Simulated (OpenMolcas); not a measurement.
**CH₆B (charge −1): single-point calculation (part 1 of 3)**

CH₆B, charge −1, computed with PW6B95/ANO-L-VDZP, RKS, in an applied electric field (OpenMolcas 26.06).

The geometry comes from this level: GFN2-xTB.

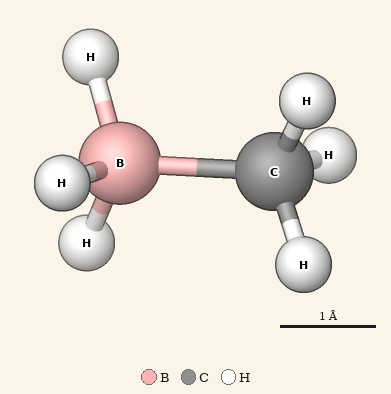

*The input geometry (ball-and-stick view, seen at a tilt).*

Bond lengths as drawn: B–C 1.65 Å, B–H 1.23 Å and C–H 1.10 Å.

### Input file
```
* CH6B Kohn-Sham DFT

&GATEWAY
 COORD=input.xyz
 BASIS=ANO-L-VDZP
 GROUP=NoSym

&SEWARD
 HIGH

&FFPT
 DIPOLE
 Z -0.02

&SCF
 CHARGE=-1
 KSDFT=HYB_MGGA_XC_PW6B95
 PRORBITALS=1
```

### File input.xyz
```
8

B     -0.002120     0.003030    -0.820260
C      0.002160    -0.002850     0.828840
H     -1.010180     0.041900     1.245300
H      0.550190     0.849940     1.244930
H      0.469650    -0.905360     1.238890
H      1.151450    -0.035240    -1.249110
H     -0.546150     1.024230    -1.240270
H     -0.615010    -0.975650    -1.248310
```

Command:
```bash
export MOLCAS_MEM=1860
pymolcas job.inp > job.log
```

### The program's output
```
--- Start Module: gateway ---

                                              &GATEWAY

                       available to each process: 1.9 GB of memory, 1 thread

++    Symmetry information:
      ---------------------

                    Character Table for C1

                             E
                    a        1  x, y, xy, Rz, z, xz, Ry, yz, Rx, I
--

++    Basis set information:
      ----------------------

      Basis set label: B.ANO-L...3S2P1D.

      Electronic valence basis set:
      ------------------
      Associated Effective Charge   5.000000 au
      Associated Actual Charge      5.000000 au
      Nuclear Model: Point charge

      Shell  nPrim  nBasis  Cartesian Spherical Contaminant
         s      14       3        X
         p       9       2        X
         d       4       1                 X

      Basis set label: C.ANO-L...3S2P1D.

      Electronic valence basis set:
      ------------------
      Associated Effective Charge   6.000000 au
      Associated Actual Charge      6.000000 au
      Nuclear Model: Point charge

      Shell  nPrim  nBasis  Cartesian Spherical Contaminant
         s      14       3        X
         p       9       2        X
         d       4       1                 X

      Basis set label: H.ANO-L...2S1P.

      Electronic valence basis set:
      ------------------
      Associated Effective Charge   1.000000 au
      Associated Actual Charge      1.000000 au
      Nuclear Model: Point charge

      Shell  nPrim  nBasis  Cartesian Spherical Contaminant
         s       8       2        X
         p       4       1        X
--

++    Molecular structure info:
      -------------------------

                    ************************************************
                    **** Cartesian Coordinates / bohr, angstrom ****
                    ************************************************

     Center  Label                x              y              z                     x              y              z
        1      B1              -0.004006       0.005726      -1.550067             -0.002120       0.003030      -0.820260
        2      C2               0.004082      -0.005386       1.566281              0.002160      -0.002850       0.828840
        3      H3              -1.908964       0.079180       2.353276             -1.010180       0.041900       1.245300
        4      H4               1.039708       1.606154       2.352577              0.550190       0.849940       1.244930
        5      H5               0.887510      -1.710882       2.341163              0.469650      -0.905360       1.238890
        6      H6               2.175925      -0.066594      -2.360476              1.151450      -0.035240      -1.249110
        7      H7              -1.032074       1.935514      -2.343771             -0.546150       1.024230      -1.240270
        8      H8              -1.162200      -1.843711      -2.358964             -0.615010      -0.975650      -1.248310

                    ***************************************
                    *    InterNuclear Distances / bohr    *
                    ***************************************

               1 B1            2 C2            3 H3            4 H4            5 H5            6 H6
    1 B1       0.000000
    2 C2       3.116378        0.000000
    3 H3       4.344001        2.070327        0.000000
    4 H4       4.345266        2.070711        3.320590        0.000000
    5 H5       4.345482        2.071137        3.320351        3.320546        0.000000
    6 H6       2.326821        4.487768        6.239152        5.128541        5.144813        0.000000
    7 H7       2.326150        4.486559        5.126125        5.143582        6.239360        3.781531
    8 H8       2.327262        4.488563        5.143964        6.240880        5.129342        3.781697

               7 H7            8 H8
    7 H7       0.000000
    8 H8       3.781496        0.000000

                    *******************************************
                    *    InterNuclear Distances / angstrom    *
                    *******************************************

               1 B1            2 C2            3 H3            4 H4            5 H5            6 H6
    1 B1       0.000000
    2 C2       1.649116        0.000000
    3 H3       2.298746        1.095570        0.000000
    4 H4       2.299416        1.095773        1.757181        0.000000
    5 H5       2.299530        1.095998        1.757054        1.757157        0.000000
    6 H6       1.231300        2.374825        3.301617        2.713907        2.722518        0.000000
    7 H7       1.230945        2.374185        2.712629        2.721867        3.301727        2.001100
    8 H8       1.231534        2.375245        2.722069        3.302532        2.714331        2.001188

               7 H7            8 H8
    7 H7       0.000000
    8 H8       2.001081        0.000000

                    **************************************
                    *    Valence Bond Angles / degree    *
                    **************************************
                          Atom centers                 Phi
                      6 H6       1 B1       7 H7       108.72
                      6 H6       1 B1       8 H8       108.69
                      7 H7       1 B1       8 H8       108.71
                      3 H3       2 C2       4 H4       106.62
                      3 H3       2 C2       5 H5       106.59
                      4 H4       2 C2       5 H5       106.59
--

            Nuclear Potential Energy             35.57508126 au

--- Stop Module: gateway /rc=_RC_ALL_IS_WELL_ ---

--- Start Module: seward ---

                                              &SEWARD

                       available to each process: 1.9 GB of memory, 1 thread

               SEWARD will generate:
                  Multipole Moment integrals up to order  2
                  Kinetic Energy integrals
                  Nuclear Attraction integrals (point charge)
                  One-Electron Hamiltonian integrals
                  Velocity integrals
                  Orbital angular momentum around (  0.0002  -0.0001   0.0590 )
                  Velocity quadrupole around (  0.0002  -0.0001   0.0590 )
                  Cholesky decomposed two-electron repulsion integrals
                   - CD Threshold:   1.00E-08

                   Integrals are discarded if absolute value <: 1.00E-40
                   Integral cutoff threshold is set to       <: 1.00E-40

            Nuclear Potential Energy             35.57508126 au

      Basis set specifications :
      Symmetry species         a
      Basis functions           58

--- Stop Module: seward /rc=_RC_ALL_IS_WELL_ ---
--- Module seward spent 4 seconds ---

--- Start Module: ffpt ---

                                               &FFPT

                       available to each process: 1.9 GB of memory, 1 thread

      Header of the ONEINT file:
      --------------------------

      Cartesian coordinates in angstrom:
      -----------------------------------------------------
      No.  Label        X            Y            Z
      -----------------------------------------------------
       1   B1        -0.00212000   0.00303000  -0.82026000
       2   C2         0.00216000  -0.00285000   0.82884000
       3   H3        -1.01018000   0.04190000   1.24530000
       4   H4         0.55019000   0.84994000   1.24493000
       5   H5         0.46965000  -0.90536000   1.23889000
       6   H6         1.15145000  -0.03524000  -1.24911000
       7   H7        -0.54615000   1.02423000  -1.24027000
       8   H8        -0.61501000  -0.97565000  -1.24831000
      -----------------------------------------------------
      Nuclear repulsion energy =   35.57508126

      The following tasks will be executed:
      -------------------------------------

      FFPT    DIPO    COMP    COMP0   Z= -0.020000

--- Stop Module: ffpt /rc=_RC_ALL_IS_WELL_ ---

--- Start Module: scf ---

                                                &SCF

                       available to each process: 1.9 GB of memory, 1 thread

++    Input section:
      --------------

      Header of the integral files:

      Cartesian coordinates in angstrom:
      -----------------------------------------------------
      No.  Label        X            Y            Z
      -----------------------------------------------------
       1   B1        -0.00212000   0.00303000  -0.82026000
       2   C2         0.00216000  -0.00285000   0.82884000
       3   H3        -1.01018000   0.04190000   1.24530000
       4   H4         0.55019000   0.84994000   1.24493000
       5   H5         0.46965000  -0.90536000   1.23889000
       6   H6         1.15145000  -0.03524000  -1.24911000
       7   H7        -0.54615000   1.02423000  -1.24027000
       8   H8        -0.61501000  -0.97565000  -1.24831000
      -----------------------------------------------------
      Nuclear repulsion energy =   35.56251311
--

++    Orbital specifications:
      -----------------------

      Symmetry species               1
                                     a
      Frozen orbitals                0
      Aufbau                         9
      Start temperature = 0.500
      End temperature   = 0.010
      Temperature Factor= 0.460
      Deleted orbitals               0
      Total number of orbitals      58
      Number of basis functions     58
--

      Molecular charge                          -1.000

      Numerical integration parameters
      --------------------------------
      Radial quadrature type:                         MHL
      Size of radial grid:                            75
      Lebedev angular grid:                           29
      Angular grid pruned with the crowding factor:  3.00E+00
                                 and fading factor:  6.00E+00
      Screening threshold for integral computation:   1.00E-11
      Radial quadrature accuracy:                     1.00E-25
      Maximum batch size:                             128
      AO values are stored on disk
      The same grid will be used for all iterations.

      DFT functional specifications
      -----------------------------
      Using Libxc version: 6.2.2
      Please cite the following reference:
      S. Lehtola, C. Steigemann, M. J.T. Oliveira, and M. A.L. Marques.,  SoftwareX 7, 1–5 (2018) doi:10.1016/j.softx.2017.11.002

      * Mixture of PW91 with BC95 from Zhao and Truhlar

++    Optimization specifications:
      ----------------------------

      SCF Algorithm: LK-Cholesky
      LK screening threshold:                     4.50E-02
      Local-Exchange (LK) algorithm.
       - the density matrix is decomposed
      The actual AO density is used
      Number of density matrices in core                 5
      Maximum number of NDDO SCF iterations            400
      Maximum number of HF SCF iterations              400
      Threshold for SCF energy change             1.00E-09
      Threshold for density matrix                1.00E-04
      Threshold for Fock matrix                   1.50E-04
      Threshold for linear dependence             1.00E-09
      Threshold at which DIIS is turned on        1.50E-01
      Maximum depth in the DIIS procedure                5
      Maximum depth in the BFGS Hessian update          30
      Threshold at which QNR/C2DIIS is turned on  7.50E-02
      Threshold for Norm(delta) (QNR/C2DIIS)      1.00E-03
      All orbitals punched on: SCFORB
--

      Input vectors read from INPORB
      Orbital file label: *Guess orbitals

++ Convergence information
                                   [...]      iterations: Energy and convergence statistics

Iter     Tot. [...]      One-elec.       Two-elec.     Energy      Max Dij or  Max Fij      DNorm      TNorm      AccCon     Time
         Energy          Energy          Energy        Change      Delta Norm                                                in Sec.
   1   -63.071312718  -166.687674446    68.053848616   0.00E+00    1.80E-01*   4.72E-01*    9.42E+00   5.54E+01   None         1.
   2   -63.652009655  -157.983335133    58.768812366  -5.81E-01*   1.41E-01*   1.34E-01*    2.18E+01   5.15E+01   EDIIS        1.
   3   -65.420841987  -176.289153306    75.305798208  -1.77E+00*   3.46E-01*   3.09E-01*    5.18E+00   5.79E+01   EDIIS        1.
   4   -61.857496889  -147.321359113    49.901349112   3.56E+00*   2.51E-01*   1.06E-01*    1.95E+01   4.69E+01   EDIIS        1.
   5   -66.576277694  -168.474555558    66.335764752  -4.72E+00*   3.23E-01*   9.93E-02*    5.26E+00   5.51E+01   EDIIS        0.
   6   -66.545662917  -173.743778669    71.635602640   3.06E-02*   5.98E-02*   7.81E-02*    4.97E+00   5.68E+01   EDIIS        0.
   7   -66.712980348  -170.804944867    68.529451407  -1.67E-01*   1.33E-02*   5.49E-03*    5.09E+00   5.58E+01   EDIIS        0.
   8   -66.713068950  -170.882071974    68.606489912  -8.86E-05*   7.55E-03*   2.61E-03*    5.08E+00   5.59E+01   EDIIS        0.

       Fermi aufbau procedure completed!
      nOcc=    9

   9   -66.713082994  -170.798004424    68.522408319  -1.40E-05*   1.62E-03*   9.49E-04*    5.09E+00   5.58E+01   c2DIIS       0.
  10   -66.713120133  -170.842589050    68.566955805  -3.71E-05*   7.14E-04    1.66E-04*    5.08E+00   5.58E+01   QNRc2DIIS    0.
  11   -66.713120117  -170.834920081    68.559286853   1.55E-08*   3.97E-04    1.60E-04*    5.08E+00   5.58E+01   QNRc2DIIS    0.
  12   -66.713120433  -170.839796639    68.564163094  -3.16E-07*   5.56E-05    1.27E-05     5.08E+00   5.58E+01   QNRc2DIIS    0.
  13   -66.713120438  -170.839404336    68.563770786  -5.04E-09*   1.21E-05    1.73E-06     5.08E+00   5.58E+01   QNRc2DIIS    0.
  14   -66.713120438  -170.839443721    68.563810171  -8.69E-11    2.42E-06    9.49E-07     5.08E+00   5.58E+01   QNRc2DIIS    0.

       Convergence after  14 Iterations
--

 *****************************************************************************************************************************
 *                                             SCF/KS-DFT Program, Final results                                             *
 *                                                       Final Results                                                       *
 *****************************************************************************************************************************

::    Total KS-DFT energy                             -66.7131204384
      One-electron energy                            -170.8394437208
      Two-electron energy                              68.5638101707
      Nuclear repulsion energy                         35.5625131117
      Kinetic energy (interpolated)                    66.1689138549
      Virial theorem                                    1.0082245053
      Total spin, S(S+1)                                0.0000000000
      Total spin, S                                     0.0000000000
      Max non-diagonal density matrix element           0.0000017167
      Max non-diagonal Fock matrix element              0.0000003919

      All orbitals with orbital energies smaller than  E(LUMO)+0.5 are printed

++    Molecular orbitals:
      -------------------

      Title: RKS-DFT orbitals

      Molecular orbitals for symmetry species 1: a

          Orbital            1         2         3         4         5         6         7         8         9        10
          Energy          -10.0475   -6.5825   -0.4748   -0.2898   -0.1852   -0.1852   -0.0952   -0.0952   -0.0880    0.0709
          Occ. No.          2.0000    2.0000    2.0000    2.0000    2.0000    2.0000    2.0000    2.0000    2.0000    0.0000
```

Time and hardware: the OpenMolcas run behind this (8 atoms in its input) needed 14 s of wall time on one thread of Arm Neoverse V1. The host was shared with other jobs.
